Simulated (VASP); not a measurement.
# Neighbours in ScPd₃, shell by shell

ScPd₃ (space group Pm3̄m, No. 221); a = 4.004 Å. The picture shows the structure after relaxing cell and atoms with PBE in VASP.

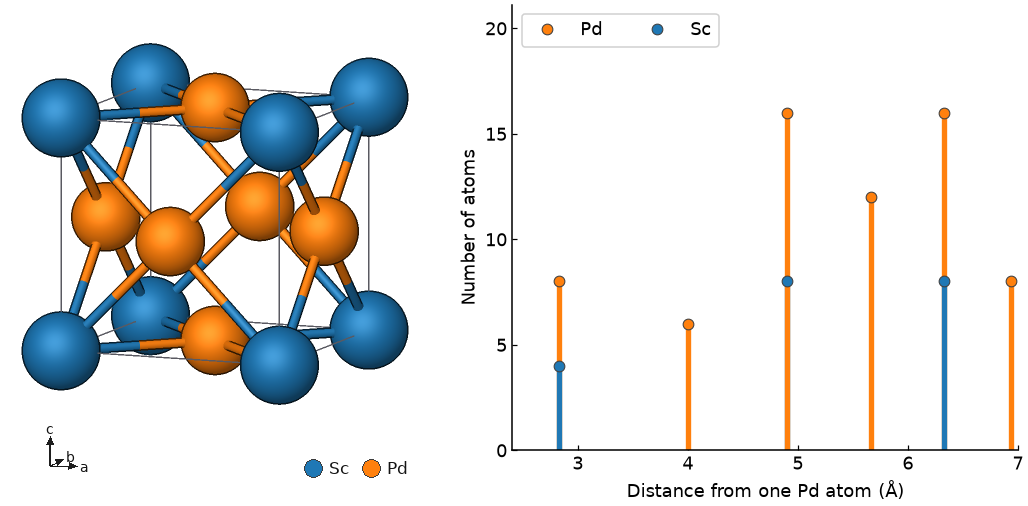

Counting outward from one Pd, the atoms come in shells: 8 Pd at 2.83 Å, 4 Sc at 2.83 Å, 6 Pd at 4.00 Å and 8 Sc at 4.90 Å. A pair distribution function has its peaks at these distances, each broadened by the atoms' motion. The nearest atoms are Pd themselves.

| distance (Å) | element | atoms |
| --- | --- | --- |
| 2.831 | Pd | 8 |
| 2.831 | Sc | 4 |
| 4.004 | Pd | 6 |
| 4.903 | Sc | 8 |
| 4.903 | Pd | 16 |
| 5.662 | Pd | 12 |
| 6.330 | Pd | 16 |
| 6.330 | Sc | 8 |
| 6.934 | Pd | 8 |

Measured cost: 29 s on 2 MPI ranks of AMD EPYC 7R43 (Zen 3), shared host (VASP, cell relaxation, PBE, ScPd3, 4 atoms, k-mesh 5×5×5, cutoff 520 eV).
